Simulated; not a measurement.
# Migration path: V_Al in AlGaN₂

An Al vacancy in AlGaN₂ (P3m1), in a supercell of 128 atoms with charge −3. A path for an Al atom between two relaxed sites was found by the nudged elastic band method with three images, the highest of which climbs to the saddle (PBEsol). Points are images; the line only guides the eye.

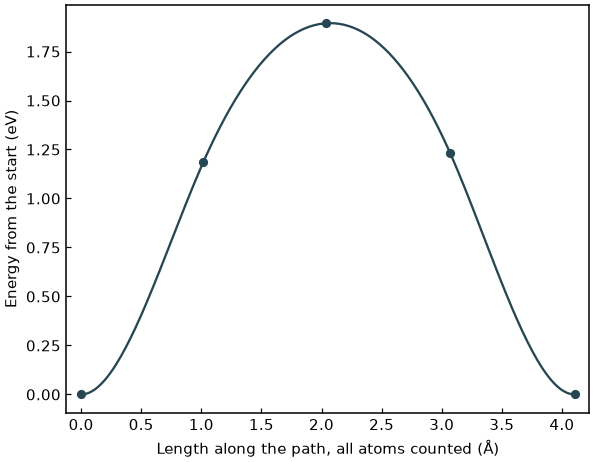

The barrier is 1.89 eV, the same both ways to within 0.01 eV. At the highest image the moving Al atom is 1.77 Å from its nearest neighbour, an N atom, against 1.80 Å at the start. With an assumed attempt frequency of 10¹³ per second, that means practically no hops at 500 K. Charged cells stand in a uniform background. The host's structure is taken as given; whether AlGaN₂ has it at room conditions isn't tested.

Values given without a source come from calculations.

The run (nudged elastic band, PBEsol, Al31Ga32N64, 127 atoms, charge -3, k-mesh 1×1×1, cutoff 420 eV) took 21 s on 1 × NVIDIA GB200 (shared by up to 2 runs) with 32 threads of Arm Neoverse V2, shared host.
